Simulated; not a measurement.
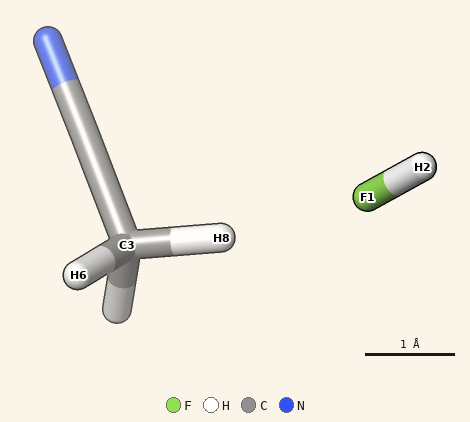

The input geometry (stick view, seen at a tilt; atoms are numbered from 1 in the order of the input).

**Run report: C$_{2}$H$_{4}$FN, geometry relaxation**

The run: geometry relaxation of C$_{2}$H$_{4}$FN. Method and program: RKS PBE-D4/def2-SVP.

Figures and captions count atoms from 1; the log counts them from 0 in places.

### The input
```yaml
crystal:
  periodic: [false, false, false]
  atoms:
    - {symbol: F, position_ang: [0.203000, -0.176500, -2.596200]}
    - {symbol: H, position_ang: [-0.070300, -0.175300, -3.489200]}
    - {symbol: C, position_ang: [0.422700, 0.132500, 0.830500]}
    - {symbol: C, position_ang: [-0.887000, -0.093000, 1.372300]}
    - {symbol: N, position_ang: [-1.930500, -0.262000, 1.808100]}
    - {symbol: H, position_ang: [0.582900, 1.201900, 0.697700]}
    - {symbol: H, position_ang: [1.172700, -0.265200, 1.512800]}
    - {symbol: H, position_ang: [0.506600, -0.362400, -0.135900]}
basis:
  gaussian: {orbitals: def2-SVP}
hamiltonian: {xc: pbe, dispersion: d4}
relax: {f_tol: 0.03, max_steps: 250}
```

Launch command:
```bash
dft run in.yaml --threads 4 --pin off --events-out ev --progress --plain --max-ram 9574MiB
```

### Output
```
Functional definition: PBE
  name "PBE"
  cite "Perdew, Burke & Ernzerhof, Phys. Rev. Lett. 77, 3865 (1996) doi:10.1103/PhysRevLett.77.3865"
  parent pbe
  parameter kappa = 0.804
  parameter beta = 0.06672455060314922
  exchange = pbe_x(kappa = kappa, mu = beta*pi^2/3)
  correlation = pbe_c(beta = beta)
868 factors; their error is unknown
mean field evaluation 1: about -6325.5675 eV, gradient 6.0e1 eV
mean field evaluation 2: about -6315.5672 eV, gradient 9.0e1 eV
mean field evaluation 4: about -6333.1973 eV, gradient 4.3e0 eV
mean field evaluation 8: about -6333.2261 eV, gradient 1.1e-1 eV
mean field evaluation 16: about -6333.1878 eV, gradient 3.0e-5 eV
mean field -6333.18784002 eV, -232.7403603319 hartree, gradient 3.0e-5 eV, S^2 0.000000; 0 other end points of the search recorded, 0 dependent functions left out
the calculation of the forces begins
reference -6333.18787010 eV, -232.7403614372 hartree; 16, 16 occupied and 60, 60 virtual orbitals, 868 factors
relax step   1: F+E_penalty+E_count = -6333.26528086 eV  Δ(F+E_penalty+E_count) = +0.000e0 eV  max|allowed force component| = 3.182e0 eV/Å  Δτ_max = 0.0000 Å  (25 SCF iters, accepted)
these checks for a lower state are left out or cut short: starts, cluster_reference, orbital_swaps, neighbouring_geometries, increment
868 factors; their error is unknown
mean field -6333.28444452 eV, -232.7439104816 hartree, gradient 5.7e-6 eV, S^2 0.000000; 0 other end points of the search recorded, 0 dependent functions left out
[... from here on the field's lines of each further geometry are left out, up to the last ...]
relax step   2: F+E_penalty+E_count = -6333.36335691 eV  Δ(F+E_penalty+E_count) = -9.808e-2 eV  max|allowed force component| = 8.230e-1 eV/Å  Δτ_max = 0.1945 Å  (28 SCF iters, accepted)
relax step   3: F+E_penalty+E_count = -6333.32477658 eV  Δ(F+E_penalty+E_count) = +3.858e-2 eV  max|allowed force component| = 1.776e0 eV/Å  Δτ_max = 0.1926 Å  (35 SCF iters, rejected (line search))
relax step   4: F+E_penalty+E_count = -6333.37821998 eV  Δ(F+E_penalty+E_count) = -1.486e-2 eV  max|allowed force component| = 5.338e-1 eV/Å  Δτ_max = 0.0963 Å  (28 SCF iters, accepted)
relax step   5: F+E_penalty+E_count = -6333.39138467 eV  Δ(F+E_penalty+E_count) = -1.316e-2 eV  max|allowed force component| = 3.558e-1 eV/Å  Δτ_max = 0.0981 Å  (28 SCF iters, accepted)
relax step   6: F+E_penalty+E_count = -6333.40859344 eV  Δ(F+E_penalty+E_count) = -1.721e-2 eV  max|allowed force component| = 1.637e-1 eV/Å  Δτ_max = 0.1500 Å  (28 SCF iters, accepted)
relax step   7: F+E_penalty+E_count = -6333.42373624 eV  Δ(F+E_penalty+E_count) = -1.514e-2 eV  max|allowed force component| = 1.204e-1 eV/Å  Δτ_max = 0.2000 Å  (34 SCF iters, accepted)
relax step   8: F+E_penalty+E_count = -6333.43328886 eV  Δ(F+E_penalty+E_count) = -9.553e-3 eV  max|allowed force component| = 8.822e-2 eV/Å  Δτ_max = 0.2000 Å  (37 SCF iters, accepted)
relax step   9: F+E_penalty+E_count = -6333.39367358 eV  Δ(F+E_penalty+E_count) = +3.962e-2 eV  max|allowed force component| = 1.935e0 eV/Å  Δτ_max = 0.1922 Å  (35 SCF iters, rejected (line search))
relax step  10: F+E_penalty+E_count = -6333.43488613 eV  Δ(F+E_penalty+E_count) = -1.597e-3 eV  max|allowed force component| = 5.961e-2 eV/Å  Δτ_max = 0.0386 Å  (29 SCF iters, accepted)
relax step  11: F+E_penalty+E_count = -6333.43759217 eV  Δ(F+E_penalty+E_count) = -2.706e-3 eV  max|allowed force component| = 6.047e-2 eV/Å  Δτ_max = 0.0718 Å  (28 SCF iters, accepted)
relax step  12: F+E_penalty+E_count = -6333.43454694 eV  Δ(F+E_penalty+E_count) = +3.045e-3 eV  max|allowed force component| = 8.071e-1 eV/Å  Δτ_max = 0.1463 Å  (28 SCF iters, rejected (line search))
relax step  13: F+E_penalty+E_count = -6333.44002177 eV  Δ(F+E_penalty+E_count) = -2.430e-3 eV  max|allowed force component| = 9.275e-2 eV/Å  Δτ_max = 0.0713 Å  (28 SCF iters, accepted)
relax step  14: F+E_penalty+E_count = -6333.44208257 eV  Δ(F+E_penalty+E_count) = -2.061e-3 eV  max|allowed force component| = 1.667e-1 eV/Å  Δτ_max = 0.0731 Å  (29 SCF iters, accepted)
relax step  15: F+E_penalty+E_count = -6333.44526582 eV  Δ(F+E_penalty+E_count) = -3.183e-3 eV  max|allowed force component| = 2.967e-1 eV/Å  Δτ_max = 0.1097 Å  (29 SCF iters, accepted)
relax step  16: F+E_penalty+E_count = -6333.44814512 eV  Δ(F+E_penalty+E_count) = -2.879e-3 eV  max|allowed force component| = 6.622e-1 eV/Å  Δτ_max = 0.1681 Å  (29 SCF iters, accepted)
relax step  17: F+E_penalty+E_count = -6333.46292793 eV  Δ(F+E_penalty+E_count) = -1.478e-2 eV  max|allowed force component| = 7.440e-1 eV/Å  Δτ_max = 0.1822 Å  (28 SCF iters, accepted)
relax step  18: F+E_penalty+E_count = -6333.49157020 eV  Δ(F+E_penalty+E_count) = -2.864e-2 eV  max|allowed force component| = 9.573e-1 eV/Å  Δτ_max = 0.1941 Å  (29 SCF iters, accepted)
relax step  19: F+E_penalty+E_count = -6333.52750942 eV  Δ(F+E_penalty+E_count) = -3.594e-2 eV  max|allowed force component| = 9.621e-1 eV/Å  Δτ_max = 0.1950 Å  (28 SCF iters, accepted)
relax step  20: F+E_penalty+E_count = -6333.56483569 eV  Δ(F+E_penalty+E_count) = -3.733e-2 eV  max|allowed force component| = 8.923e-1 eV/Å  Δτ_max = 0.1969 Å  (28 SCF iters, accepted)
relax step  21: F+E_penalty+E_count = -6333.57328207 eV  Δ(F+E_penalty+E_count) = -8.446e-3 eV  max|allowed force component| = 8.820e-1 eV/Å  Δτ_max = 0.1943 Å  (35 SCF iters, accepted)
relax step  22: F+E_penalty+E_count = -6333.59282972 eV  Δ(F+E_penalty+E_count) = -1.955e-2 eV  max|allowed force component| = 4.016e-1 eV/Å  Δτ_max = 0.1141 Å  (27 SCF iters, accepted)
relax step  23: F+E_penalty+E_count = -6333.59677210 eV  Δ(F+E_penalty+E_count) = -3.942e-3 eV  max|allowed force component| = 2.036e-1 eV/Å  Δτ_max = 0.0289 Å  (29 SCF iters, accepted)
relax step  24: F+E_penalty+E_count = -6333.59825491 eV  Δ(F+E_penalty+E_count) = -1.483e-3 eV  max|allowed force component| = 1.537e-1 eV/Å  Δτ_max = 0.0561 Å  (30 SCF iters, accepted)
the calculation of the forces begins
reference -6333.50419219 eV, -232.7519860595 hartree; 16, 16 occupied and 60, 60 virtual orbitals, 868 factors
relax step  25: F+E_penalty+E_count = -6333.59923480 eV  Δ(F+E_penalty+E_count) = -9.799e-4 eV  max|allowed force component| = 8.980e-3 eV/Å  Δτ_max = 0.0212 Å  (30 SCF iters, accepted)
868 factors; their error is unknown
mean field evaluation 192: about -6333.5042 eV, gradient 8.7e-6 eV
```

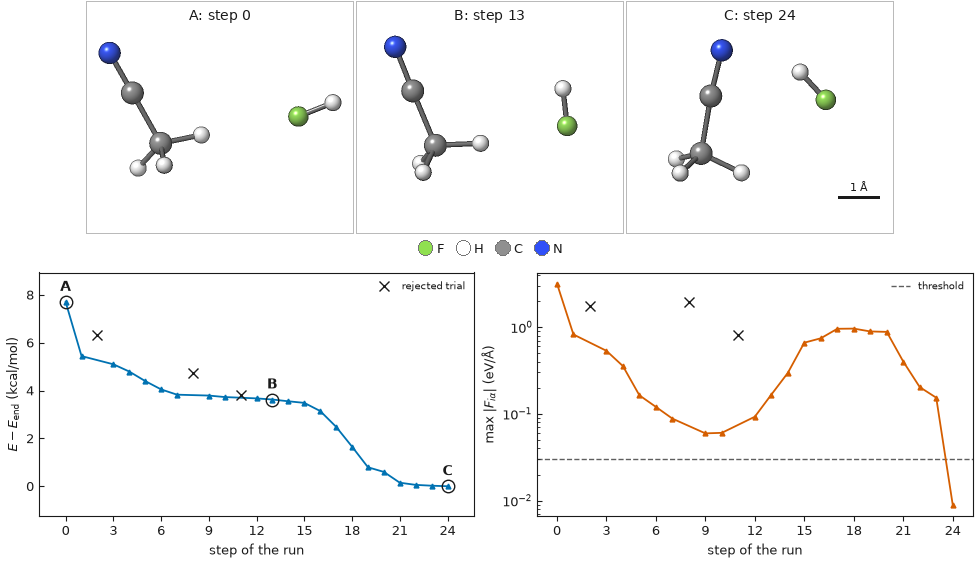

Frames of the relaxation (ball-and-stick view, seen at a tilt) above the curves, on which the letters mark them (the first geometry is step 0 here and step 1 in the log).

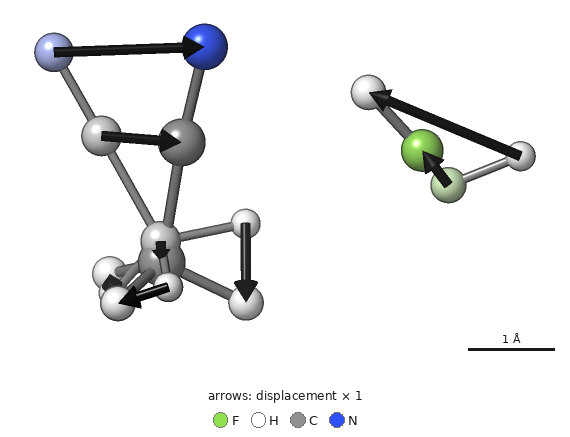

Start (faint) and end (solid) with the displacements as black arrows, at true length (ball-and-stick view, seen at a tilt). The two geometries are laid on each other by the best rigid fit. H2 moves most after the best rigid fit: 1.94 Å. Largest moves by element: H 1.94 Å, N 1.77 Å, C 0.95 Å, F 0.51 Å. Among the contacts that change: C4–N5 1.143 → 1.172 Å, C3–C4 1.435 → 1.454 Å, C3–H6 1.089 → 1.107 Å, F1–H2 0.934 → 0.944 Å. Among the angles that change: C3–C4–N5 179.4° → 176.0°, C4–C3–H8 109.5° → 107.1°. After 24 geometry steps the energy has fallen by 7.70 kcal/mol. The largest force component goes from 3.2 to 0.009 eV/Å. The line search rejected the trial steps at points 2, 8, 11 (counted from 0) and went back. (Atoms are counted from 1 in the order of the input.)

```
mean field -6333.50416598 eV, -232.7519850964 hartree, gradient 8.7e-6 eV, S^2 0.000000; 1 other end points of the search recorded, 0 dependent functions left out
the calculation of the forces begins
reference -6333.50419219 eV, -232.7519860595 hartree; 16, 16 occupied and 60, 60 virtual orbitals, 868 factors
Total energy: -6333.59926100 eV, -232.7554797741 hartree
Atom 0 at    -0.330273    -0.387877    -2.305944 Å, force    -0.000531     0.001171     0.001877 eV/Å
Atom 1 at    -1.054500    -0.509946    -1.713213 Å, force     0.001327    -0.001345    -0.001568 eV/Å
Atom 2 at     0.687071     0.291694     0.793184 Å, force    -0.008980    -0.002085    -0.004198 eV/Å
Atom 3 at    -0.673207    -0.123174     0.491591 Å, force    -0.008847    -0.003234     0.006628 eV/Å
Atom 4 at    -1.748076    -0.462055     0.170116 Å, force     0.008731     0.003640    -0.000966 eV/Å
Atom 5 at     0.700804     1.298216     1.254695 Å, force     0.000499     0.004786     0.001600 eV/Å
Atom 6 at     1.178093    -0.427940     1.476761 Å, force     0.002347    -0.003694     0.002765 eV/Å
Atom 7 at     1.240188     0.321082    -0.167088 Å, force     0.005454     0.000762    -0.006137 eV/Å
Dipole moment:     0.484711     0.199927     0.506892 e Å
```

### Trajectory as extended XYZ (Å, eV, eV/Å), 13 of the 25 frames kept, from step=1 to step=25
```
8
Properties=species:S:1:pos:R:3:forces:R:3 step=1 energy=-6333.26528
F     0.2030   -0.1765   -2.5962    0.0278   0.0072   0.0250
H    -0.0703   -0.1753   -3.4892   -0.0046  -0.0162   0.0739
C     0.4227    0.1325    0.8305   -0.0335  -0.0711  -0.0322
C    -0.8870   -0.0930    1.3723    2.3163   0.4168  -0.9475
N    -1.9305   -0.2620    1.8081   -3.1815  -0.5383   1.3181
H     0.5829    1.2019    0.6977    0.2026   0.5904  -0.1197
H     1.1727   -0.2652    1.5128    0.5319  -0.1928   0.3266
H     0.5066   -0.3624   -0.1359    0.1411  -0.1959  -0.6443
8
Properties=species:S:1:pos:R:3:forces:R:3 step=3 energy=-6333.32478 accepted=F
F     0.4645   -0.0992   -2.4632   -1.6236  -0.4971  -1.7619
H    -0.2099   -0.3019   -3.1573    1.6443   0.4870   1.7756
C     0.3980    0.1433    0.7401    0.0368  -0.0272  -0.0269
C    -0.9140   -0.0982    1.3263   -0.2020  -0.0118   0.1229
N    -1.9709   -0.2856    1.8001    0.2031   0.0190  -0.1127
H     0.6137    1.2321    0.7235    0.0034  -0.0542   0.0086
H     1.1867   -0.3627    1.3366   -0.0540   0.0332  -0.0598
H     0.4320   -0.2279   -0.3061   -0.0081   0.0511   0.0541
8
Properties=species:S:1:pos:R:3:forces:R:3 step=5 energy=-6333.39138
F     0.4500   -0.1713   -2.4909   -0.1773  -0.0445  -0.3378
H    -0.1118   -0.2895   -3.2370    0.1956   0.0368   0.3558
C     0.3756    0.1571    0.7431    0.0655  -0.0292  -0.0741
C    -0.9124   -0.0944    1.3751    0.0120   0.0077   0.0159
N    -1.9491   -0.2913    1.8826   -0.0307  -0.0169   0.0004
H     0.6095    1.2419    0.7771    0.0136  -0.0611   0.0061
H     1.1822   -0.3949    1.2736   -0.0839   0.0596  -0.0761
H     0.3562   -0.1577   -0.3235    0.0053   0.0477   0.1098
8
Properties=species:S:1:pos:R:3:forces:R:3 step=7 energy=-6333.42374
F     0.5656   -0.2307   -2.5060   -0.1189  -0.0214  -0.1091
H    -0.2622   -0.3550   -2.9287    0.1204   0.0192   0.1106
C     0.3834    0.1966    0.7095   -0.0181   0.0154   0.0325
C    -0.9170   -0.1007    1.2967   -0.0037  -0.0008  -0.0107
N    -1.9655   -0.3409    1.7607    0.0137   0.0024  -0.0164
H     0.6602    1.2524    0.9004   -0.0014   0.0119   0.0080
H     1.1638   -0.4515    1.1536    0.0185  -0.0205   0.0157
H     0.3718    0.0297   -0.3860   -0.0105  -0.0062  -0.0305
8
Properties=species:S:1:pos:R:3:forces:R:3 step=9 energy=-6333.39367 accepted=F
F     0.5398   -0.2068   -2.5742   -1.9346  -0.3936   0.0451
H    -0.4167   -0.4049   -2.5720    1.9078   0.3901  -0.0182
C     0.4304    0.2095    0.7040   -0.0595  -0.0633  -0.1340
C    -0.9153   -0.1105    1.1680   -0.0619   0.0001   0.0955
N    -1.9976   -0.3667    1.5394    0.1249   0.0230  -0.0846
H     0.6868    1.2594    0.9482   -0.0075   0.0064   0.0026
H     1.1761   -0.4550    1.1855   -0.0208   0.0081  -0.0075
H     0.4967    0.0748   -0.3988    0.0515   0.0291   0.1012
8
Properties=species:S:1:pos:R:3:forces:R:3 step=11 energy=-6333.43759
F     0.5154   -0.2144   -2.5345    0.0502   0.0122   0.0008
H    -0.3921   -0.4019   -2.6516   -0.0605  -0.0142   0.0066
C     0.4282    0.2089    0.7058    0.0035   0.0002   0.0122
C    -0.9114   -0.1077    1.1837   -0.0319  -0.0086  -0.0058
N    -1.9927   -0.3643    1.5544    0.0210   0.0036  -0.0185
H     0.6853    1.2588    0.9500    0.0086   0.0058   0.0005
H     1.1748   -0.4544    1.1859    0.0084  -0.0001   0.0014
H     0.4926    0.0749   -0.3936    0.0007   0.0012   0.0028
8
Properties=species:S:1:pos:R:3:forces:R:3 step=13 energy=-6333.44002
F     0.4848   -0.2256   -2.5240   -0.0927  -0.0153  -0.0138
H    -0.4319   -0.4046   -2.5970    0.0837   0.0140   0.0216
C     0.4444    0.2142    0.7089   -0.0024   0.0031   0.0156
C    -0.9073   -0.1105    1.1484   -0.0445  -0.0125  -0.0059
N    -1.9987   -0.3745    1.4841    0.0656   0.0152  -0.0294
H     0.6930    1.2628    0.9679    0.0001  -0.0038   0.0019
H     1.1811   -0.4513    1.2018   -0.0030   0.0029  -0.0019
H     0.5347    0.0895   -0.3901   -0.0067  -0.0035   0.0119
8
Properties=species:S:1:pos:R:3:forces:R:3 step=15 energy=-6333.44527
F     0.3989   -0.2118   -2.4978   -0.2967  -0.0764   0.0105
H    -0.5117   -0.4448   -2.4523    0.2852   0.0740   0.0013
C     0.4818    0.2236    0.7130   -0.0381  -0.0124   0.0147
C    -0.8959   -0.1146    1.0594   -0.1359  -0.0335   0.0157
N    -2.0074   -0.3899    1.3163    0.2377   0.0560  -0.0732
H     0.7101    1.2683    1.0061   -0.0108  -0.0162  -0.0013
H     1.1898   -0.4495    1.2373   -0.0168   0.0074  -0.0031
H     0.6346    0.1186   -0.3819   -0.0247   0.0011   0.0354
8
Properties=species:S:1:pos:R:3:forces:R:3 step=17 energy=-6333.46293
F     0.2246   -0.2388   -2.4223   -0.6367  -0.1598   0.2371
H    -0.6511   -0.4613   -2.1326    0.5899   0.1527  -0.1900
C     0.5468    0.2419    0.7107   -0.1309  -0.0426  -0.0349
C    -0.8633   -0.1269    0.8736   -0.4121  -0.1090   0.0132
N    -1.9980   -0.4267    0.9791    0.7440   0.1874  -0.1298
H     0.7224    1.2781    1.0678   -0.0325  -0.0567  -0.0205
H     1.1982   -0.4444    1.2911   -0.0530   0.0261  -0.0315
H     0.8204    0.1781   -0.3673   -0.0687   0.0019   0.1566
8
Properties=species:S:1:pos:R:3:forces:R:3 step=19 energy=-6333.52751
F     0.0040   -0.2756   -2.2954   -0.3722  -0.0953   0.2242
H    -0.8116   -0.4819   -1.8643    0.2951   0.0855  -0.1429
C     0.6152    0.2622    0.7216   -0.2549  -0.0891  -0.0959
C    -0.7998   -0.1340    0.6700   -0.4731  -0.1319  -0.0279
N    -1.9337   -0.4552    0.5967    0.9621   0.2540  -0.0550
H     0.7190    1.2879    1.1341   -0.0249  -0.0786  -0.0397
H     1.1951   -0.4402    1.3569   -0.0622   0.0456  -0.0532
H     1.0120    0.2369   -0.3195   -0.0698   0.0098   0.1904
8
Properties=species:S:1:pos:R:3:forces:R:3 step=21 energy=-6333.57328
F    -0.2538   -0.3759   -2.2746   -0.7190  -0.0571   0.6966
H    -0.9758   -0.4581   -1.6399    0.6701   0.0385  -0.6944
C     0.6743    0.2837    0.7597   -0.3551  -0.1142  -0.1656
C    -0.7077   -0.1360    0.4928   -0.4120  -0.1154   0.0303
N    -1.8071   -0.4767    0.2299    0.8820   0.2704   0.1071
H     0.6963    1.2948    1.2148   -0.0089  -0.0454  -0.0385
H     1.1778   -0.4334    1.4394   -0.0260   0.0200  -0.0470
H     1.1961    0.3017   -0.2221   -0.0311   0.0032   0.1114
8
Properties=species:S:1:pos:R:3:forces:R:3 step=23 energy=-6333.59677
F    -0.3242   -0.3578   -2.2841   -0.0371  -0.0323   0.0219
H    -1.0371   -0.5260   -1.6866    0.0378   0.0349  -0.0599
C     0.6887    0.2898    0.7810   -0.2036  -0.0641  -0.0240
C    -0.6801   -0.1245    0.4845    0.0157   0.0019  -0.0186
N    -1.7599   -0.4626    0.1724    0.1914   0.0497   0.0614
H     0.6968    1.2983    1.2392    0.0276  -0.0087  -0.0063
H     1.1696   -0.4303    1.4722    0.0176   0.0232  -0.0106
H     1.2463    0.3131   -0.1785   -0.0493  -0.0046   0.0361
8
Properties=species:S:1:pos:R:3:forces:R:3 step=25 energy=-6333.59923
F    -0.3303   -0.3879   -2.3059   -0.0005   0.0012   0.0019
H    -1.0545   -0.5099   -1.7132    0.0013  -0.0013  -0.0016
C     0.6871    0.2917    0.7932   -0.0090  -0.0021  -0.0042
C    -0.6732   -0.1232    0.4916   -0.0088  -0.0032   0.0066
N    -1.7481   -0.4621    0.1701    0.0087   0.0036  -0.0010
H     0.7008    1.2982    1.2547    0.0005   0.0048   0.0016
H     1.1781   -0.4279    1.4768    0.0023  -0.0037   0.0028
H     1.2402    0.3211   -0.1671    0.0055   0.0008  -0.0061
```

### Summary

- outcome: converged
- total energy: −6333.5993 eV
- mean-field energy: −6333.5042 eV
- dispersion energy: −0.0951 eV
- SCF solution under orbital rotations: stable
- largest force (length of the vector) at the end: 0.012 eV/Å
- dipole moment: 3.50 D
- hardware: 4 threads of Arm Neoverse V1, 23 GiB of memory available, shared host
- wall time: 16 s (CPU time 51 s)
- peak memory: 0.15 GiB
